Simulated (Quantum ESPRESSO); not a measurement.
# TlBi2 (P6/mmm): phonons by level of theory

Wanted: the same phonon run on TlBi2 (P6/mmm) at several levels.

Main program and level: Quantum ESPRESSO 7.5; DFT LDA, scalar-relativistic, plane waves, PseudoDojo norm-conserving pseudopotentials.

## 1. Starting point

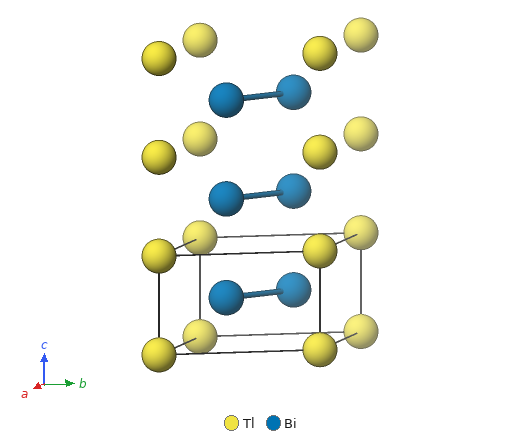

The starting structure, seen slightly off an axis (thallium yellow, bismuth blue). 1×1×3 cells are drawn. Some periodic images of atoms are drawn too.

## 2. A probe with smearing

A cheap run with smearing and empty bands tells whether the crystal has a gap, which decides between fixed occupations and smearing later on.

Input file probe.in:

```
 &control
    calculation='scf',
    prefix='x',
    outdir='./tmp',
    pseudo_dir='./pseudo',
    tprnfor=.true.,
    tstress=.true.,
    verbosity='high',
 /
 &system
    ibrav=0,
    nat=3,
    ntyp=2,
    ecutwfc=70.0,
    occupations='smearing',
    smearing='gaussian',
    degauss=0.01,
 /
 &electrons
    conv_thr=1.0d-07,
    mixing_beta=0.7,
    electron_maxstep=100,
 /
ATOMIC_SPECIES
 Tl    204.3800  Tl.upf
 Bi    208.9804  Bi.upf
CELL_PARAMETERS angstrom
     5.708664503    0.000000000    0.000000000
    -2.854332251    4.943848481    0.000000000
     0.000000000    0.000000000    3.393755580
ATOMIC_POSITIONS crystal
 Tl     0.000000000   0.000000000   0.000000000
 Bi     0.666666670   0.333333330   0.500000000
 Bi     0.333333330   0.666666670   0.500000000
K_POINTS automatic
 6 6 6 0 0 0
```

The run is started by

```bash
$ OMP_NUM_THREADS=1 mpirun -n 4 pw.x -nk 4 -in probe.in > probe.out
```

What it wrote:

```text
[banners, grids, parts of the stress and lines that vanish by symmetry left out]
Program PWSCF v.7.5
     Message from routine setup:
     using ibrav=0 with symmetry is DISCOURAGED, use correct ibrav instead
[...]
kinetic-energy cutoff     =      70.0000  Ry
     charge density cutoff     =     280.0000  Ry
     scf convergence threshold =      1.0E-07
[...]
Exchange-correlation= SLA  PW   NOGX NOGC
                           (   1   4   0   0   0   0   0)
[...]
24 Sym. Ops., with inversion, found
[...]
(     0          1          0      )
                  (     0          0          1      )
[...]
(  0.0000000  1.0000000  0.0000000 )
                  (  0.0000000  0.0000000  1.0000000 )
[...]
(     0         -1          0      )
                  (     0          0          1      )
[...]
(    -1          0          0      )
                  (     0          0          1      )
[...]
( -0.8660254 -0.5000000  0.0000000 )
                  (  0.0000000  0.0000000  1.0000000 )
[...]
number of k points=    28  Gaussian smearing, width (Ry)=  0.0100
[...]
End of self-consistent calculation
[...]
the Fermi energy is    10.5560 ev
!    total energy              =    -449.03221693 Ry
[...]
convergence has been achieved in   5 iterations
[...]
atom    1 type  1   force =     0.00000000    0.00000000   -0.00000000
     atom    2 type  2   force =     0.00000000   -0.00000000    0.00000000
     atom    3 type  2   force =     0.00000000    0.00000000    0.00000000
[...]
Total force =     0.000000     Total SCF correction =     0.000000
[...]
total   stress  (Ry/bohr**3)                   (kbar)     P=      -30.94
[...]
XML data file, charge density, pseudopotentials, collected wavefunctions

   JOB DONE.
```

The job ended after 11 s (4 MPI ranks of Arm Neoverse V2, shared host; 43 s of CPU time).

This step gave:

- volume per atom: 31.93 Å³
- pressure: -3.094 GPa
- gap on the k-mesh: 0 eV

No gap opens on this mesh, so smearing is kept; the start stands at -3.1 GPa.

## 3. Relaxing the cell and atoms

The relaxation runs at a cutoff a fifth above that of the response, since stress converges more slowly with the basis than frequencies do. Forces and stress are brought to rest with tight thresholds.

Input file relax.in:

```
 &control
    calculation='vc-relax',
    prefix='x',
    outdir='./tmp',
    pseudo_dir='./pseudo',
    tprnfor=.true.,
    tstress=.true.,
    forc_conv_thr=2.0d-05,
    etot_conv_thr=1.0d-07,
    nstep=40,
 /
 &system
    ibrav=0,
    nat=3,
    ntyp=2,
    ecutwfc=84,
    occupations='smearing',
    smearing='mv',
    degauss=0.02,
 /
 &electrons
    conv_thr=1.0d-11,
    mixing_beta=0.7,
    electron_maxstep=100,
 /
 &ions
 /
 &cell
    press_conv_thr=0.2,
 /
ATOMIC_SPECIES
 Tl    204.3800  Tl.upf
 Bi    208.9804  Bi.upf
CELL_PARAMETERS angstrom
     5.708664503    0.000000000    0.000000000
    -2.854332251    4.943848481    0.000000000
     0.000000000    0.000000000    3.393755580
ATOMIC_POSITIONS crystal
 Tl     0.000000000   0.000000000   0.000000000
 Bi     0.666666670   0.333333330   0.500000000
 Bi     0.333333330   0.666666670   0.500000000
K_POINTS automatic
 9 9 12 0 0 0
```

The run is started by

```bash
$ OMP_NUM_THREADS=1 mpirun -n 4 pw.x -nk 4 -in relax.in > relax.out
```

What it wrote:

```text
[banners, grids, parts of the stress and lines that vanish by symmetry left out]
[banner, memory and clock lines left out]
Program PWSCF v.7.5

[...]
kinetic-energy cutoff     =      84.0000  Ry
     charge density cutoff     =     336.0000  Ry
     scf convergence threshold =      1.0E-11
[...]
energy convergence thresh.=      1.0E-07
     force convergence thresh. =      2.0E-05
     press convergence thresh. =      2.0E-01
     Exchange-correlation= SLA  PW   NOGX NOGC
                           (   1   4   0   0   0   0   0)
[...]
24 Sym. Ops., with inversion, found
[...]
number of k points=    84  Marzari-Vanderbilt smearing, width (Ry)=  0.0200
[...]
End of self-consistent calculation
[...]
the Fermi energy is    10.4003 ev
!    total energy              =    -449.03369661 Ry
[...]
convergence has been achieved in   8 iterations
[...]
atom    1 type  1   force =    -0.00000000    0.00000000    0.00000000
     atom    2 type  2   force =     0.00000000    0.00000000   -0.00000000
     atom    3 type  2   force =     0.00000000    0.00000000   -0.00000000
     Total force =     0.000000     Total SCF correction =     0.000000
[...]
total   stress  (Ry/bohr**3)                   (kbar)     P=      -31.93
[...]
number of bfgs steps    =   0
[...]
CELL_PARAMETERS (angstrom)
[...]
ATOMIC_POSITIONS (crystal)
Tl              -0.0000000000        0.0000000000        0.0000000000
Bi               0.6666666700        0.3333333300        0.5000000000
Bi               0.3333333300        0.6666666700        0.5000000000
[...]
New effective cutoffs (rho, wfc):  339.98   85.10
[...]
End of self-consistent calculation
[...]
the Fermi energy is    10.6497 ev
!    total energy              =    -449.03580082 Ry
[...]
convergence has been achieved in   6 iterations
[...]
atom    1 type  1   force =     0.00000000   -0.00000000   -0.00000000
     atom    2 type  2   force =     0.00000000    0.00000000    0.00000000
     atom    3 type  2   force =    -0.00000000   -0.00000000    0.00000000
     Total force =     0.000000     Total SCF correction =     0.000000
[...]
total   stress  (Ry/bohr**3)                   (kbar)     P=      -25.73
[...]
number of bfgs steps    =   1
[...]
WARNING: bfgs curvature condition failed, Theta= 0.998
[...]
CELL_PARAMETERS (angstrom)
[...]
ATOMIC_POSITIONS (crystal)
Tl              -0.0000000000        0.0000000000        0.0000000000
[...]
New effective cutoffs (rho, wfc):  346.44   86.80
[...]
End of self-consistent calculation
[...]
the Fermi energy is    11.0196 ev
!    total energy              =    -449.03799250 Ry
[...]
convergence has been achieved in   9 iterations
[...]
atom    1 type  1   force =     0.00000000    0.00000000    0.00000000
     atom    2 type  2   force =     0.00000000    0.00000000    0.00000000
     atom    3 type  2   force =    -0.00000000   -0.00000000    0.00000000
     Total force =     0.000000     Total SCF correction =     0.000000
[...]
total   stress  (Ry/bohr**3)                   (kbar)     P=      -15.76
[...]
number of bfgs steps    =   2
[...]
CELL_PARAMETERS (angstrom)
[...]
ATOMIC_POSITIONS (crystal)
[...]
New effective cutoffs (rho, wfc):  356.35   89.46
[...]
End of self-consistent calculation
[...]
New effective cutoffs (rho, wfc):  359.26   90.42
[...]
End of self-consistent calculation
[...]
the Fermi energy is    11.5634 ev
!    total energy              =    -449.03930893 Ry
[...]
convergence has been achieved in   7 iterations
[...]
atom    1 type  1   force =     0.00000000    0.00000000    0.00000000
     atom    2 type  2   force =    -0.00000000    0.00000000    0.00000000
     atom    3 type  2   force =     0.00000000    0.00000000   -0.00000000
     Total force =     0.000000     Total SCF correction =     0.000000
[...]
total   stress  (Ry/bohr**3)                   (kbar)     P=        0.08
[...]
number of bfgs steps    =   7
[...]
CELL_PARAMETERS (angstrom)
[...]
ATOMIC_POSITIONS (crystal)
[...]
New effective cutoffs (rho, wfc):  359.43   90.47
[...]
End of self-consistent calculation
[...]
the Fermi energy is    11.5618 ev
!    total energy              =    -449.03930921 Ry
[...]
convergence has been achieved in   5 iterations
[...]
atom    1 type  1   force =     0.00000000    0.00000000   -0.00000000
     atom    2 type  2   force =     0.00000000    0.00000000   -0.00000000
     atom    3 type  2   force =    -0.00000000   -0.00000000    0.00000000
     Total force =     0.000000     Total SCF correction =     0.000000
[...]
total   stress  (Ry/bohr**3)                   (kbar)     P=        0.00
[...]
number of bfgs steps    =   8
[...]
small trust_radius: resetting bfgs history
[...]
CELL_PARAMETERS (angstrom)
[...]
ATOMIC_POSITIONS (crystal)
[...]
New effective cutoffs (rho, wfc):  359.43   90.47
[...]
End of self-consistent calculation
[...]
the Fermi energy is    11.5618 ev
!    total energy              =    -449.03930921 Ry
[...]
convergence has been achieved in   2 iterations
[...]
atom    1 type  1   force =     0.00000000    0.00000000    0.00000000
     atom    2 type  2   force =     0.00000000    0.00000000    0.00000000
     atom    3 type  2   force =     0.00000000   -0.00000000    0.00000000
     Total force =     0.000000     Total SCF correction =     0.000000
[...]
total   stress  (Ry/bohr**3)                   (kbar)     P=        0.00
[...]
bfgs converged in  10 scf cycles and   9 bfgs steps
[...]
End of BFGS Geometry Optimization
     Final enthalpy           =    -449.0393092064 Ry
     File ./tmp/x.bfgs deleted, as requested
[...]
CELL_PARAMETERS (angstrom)
[...]
ATOMIC_POSITIONS (crystal)
[...]
Bi               0.6666666700        0.3333333300        0.5000000000
Bi               0.3333333300        0.6666666700        0.5000000000
[...]
Final scf calculation at the relaxed structure.
[...]
kinetic-energy cutoff     =      84.0000  Ry
     charge density cutoff     =     336.0000  Ry
     scf convergence threshold =      1.0E-13
[...]
press convergence thresh. =      2.0E-01
     Exchange-correlation= SLA  PW   NOGX NOGC
                           (   1   4   0   0   0   0   0)
[...]
24 Sym. Ops., with inversion, found
[...]
number of k points=    84  Marzari-Vanderbilt smearing, width (Ry)=  0.0200
[...]
c_bands:  1 eigenvalues not converged
[...]
End of self-consistent calculation
[...]
the Fermi energy is    11.5618 ev
!    total energy              =    -449.03930462 Ry
[...]
convergence has been achieved in  10 iterations
[...]
atom    1 type  1   force =     0.00000000    0.00000000   -0.00000000
     atom    2 type  2   force =     0.00000000    0.00000000   -0.00000000
     atom    3 type  2   force =    -0.00000000   -0.00000000   -0.00000000
     Total force =     0.000000     Total SCF correction =     0.000000
[...]
total   stress  (Ry/bohr**3)                   (kbar)     P=       -0.01
[...]
XML data file, charge density, pseudopotentials, collected wavefunctions
```

Elapsed: 7.4 min, on 4 MPI ranks; 30 min of CPU time.

The steps of the relaxation:

```csv
step,energy less that of the first step (eV),largest force (eV/Å),volume (Å³)
1,0.0000,0.0000,95.78
2,-0.0286,0.0000,94.23
3,-0.0584,0.0000,92.03
4,-0.0752,0.0000,88.98
5,-0.0754,0.0000,88.97
6,-0.0758,0.0000,88.99
7,-0.0761,0.0000,89.02
8,-0.0764,0.0000,89.07
9,-0.0764,0.0000,89.08
10,-0.0764,0.0000,89.08
11,-0.0763,0.0000,89.08
```

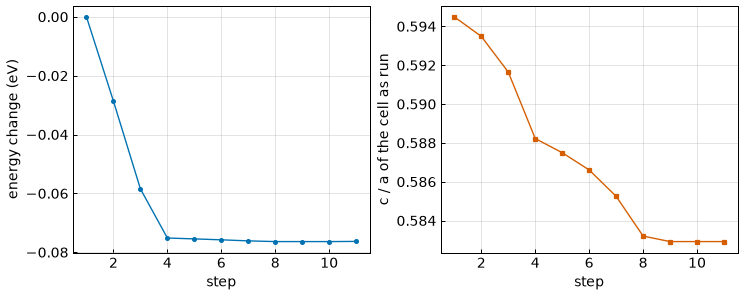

Energy and cell shape along the relaxation.

```csv
"conventional cell, symmetrised",before,after,change
a (Å),5.709,5.609,-1.7 %
b (Å),5.709,5.609,-1.7 %
c (Å),3.394,3.270,-3.7 %
volume (Å³/atom),31.93,29.69,-7.0 %
```

Final coordinates:

```cif
data_structure
_symmetry_space_group_name_H-M 'P 1'
_symmetry_Int_Tables_number 1
_cell_length_a 5.6089
_cell_length_b 5.6089
_cell_length_c 3.2696
_cell_angle_alpha 90.000
_cell_angle_beta 90.000
_cell_angle_gamma 120.000
_cell_volume 89.08
loop_
_atom_site_label
_atom_site_type_symbol
_atom_site_fract_x
_atom_site_fract_y
_atom_site_fract_z
_atom_site_occupancy
Tl1 Tl 0.00000 0.00000 0.00000 1
Bi2 Bi 0.66667 0.33333 0.50000 1
Bi3 Bi 0.33333 0.66667 0.50000 1
```

The last row of the table of steps is pw.x's closing run on a basis chosen anew for the final cell, so its energy can jump.

This step gave:

```
volume per atom : 29.69 Å³
pressure        : -6.67e-4 GPa
```

The volume changes by -7.0 % from the cell with which this run began.

## 4. Ground state

The response is built on this ground state, so it is converged far tighter than an energy would need. Smearing stays on, as the first look found no gap above 0.3 eV.

Input file scf.in:

```
 &control
    calculation='scf',
    prefix='x',
    outdir='./tmp',
    pseudo_dir='./pseudo',
    tprnfor=.true.,
    tstress=.true.,
 /
 &system
    ibrav=0,
    nat=3,
    ntyp=2,
    ecutwfc=70.0,
    occupations='smearing',
    smearing='mv',
    degauss=0.02,
 /
 &electrons
    conv_thr=1.0d-12,
    mixing_beta=0.7,
    electron_maxstep=100,
 /
ATOMIC_SPECIES
 Tl    204.3800  Tl.upf
 Bi    208.9804  Bi.upf
CELL_PARAMETERS angstrom
     5.608904538    0.000000000    0.000000000
    -2.804452268    4.857453817    0.000000000
     0.000000000    0.000000000    3.269550440
ATOMIC_POSITIONS crystal
 Tl     0.000000000   0.000000000   0.000000000
 Bi     0.666666667   0.333333333   0.500000000
 Bi     0.333333333   0.666666667   0.500000000
K_POINTS automatic
 9 9 12 0 0 0
```

The run is started by

```bash
$ OMP_NUM_THREADS=1 mpirun -n 4 pw.x -nk 4 -in scf.in > scf.out
```

What it wrote:

```text
[banners, grids, parts of the stress and lines that vanish by symmetry left out]
[banner, memory and clock lines left out]
Program PWSCF v.7.5

[...]
kinetic-energy cutoff     =      70.0000  Ry
     charge density cutoff     =     280.0000  Ry
     scf convergence threshold =      1.0E-12
[...]
Exchange-correlation= SLA  PW   NOGX NOGC
                           (   1   4   0   0   0   0   0)
[...]
24 Sym. Ops., with inversion, found
[...]
number of k points=    84  Marzari-Vanderbilt smearing, width (Ry)=  0.0200
[...]
End of self-consistent calculation
[...]
the Fermi energy is    11.5618 ev
!    total energy              =    -449.03928758 Ry
[...]
convergence has been achieved in   9 iterations
[...]
atom    1 type  1   force =    -0.00000000   -0.00000000    0.00000000
     atom    2 type  2   force =     0.00000000    0.00000000    0.00000000
     atom    3 type  2   force =    -0.00000000    0.00000000    0.00000000
     Total force =     0.000000     Total SCF correction =     0.000000
[...]
total   stress  (Ry/bohr**3)                   (kbar)     P=       -0.05
[...]
XML data file, charge density, pseudopotentials, collected wavefunctions
```

Run time: 46 s. Hardware: 4 MPI ranks; 3 min of CPU time.

Read from the output:

- pressure: -0.005 GPa

The cell stands at -0.005 GPa, close enough for phonons.

(Part 1 of 3 ends here.)

[Host names and launcher messages were left out of these logs when they were recorded.]

[Logs are printed without paths, hosts, clocks, repeated set-up lines and the standing remarks that a program may print on its own settings, such as how far it seeks lower states.]

[Hosts, paths, dates, database ids (printed as entryN), source tags and the programs' standing remarks are cut or masked in the printed files.]
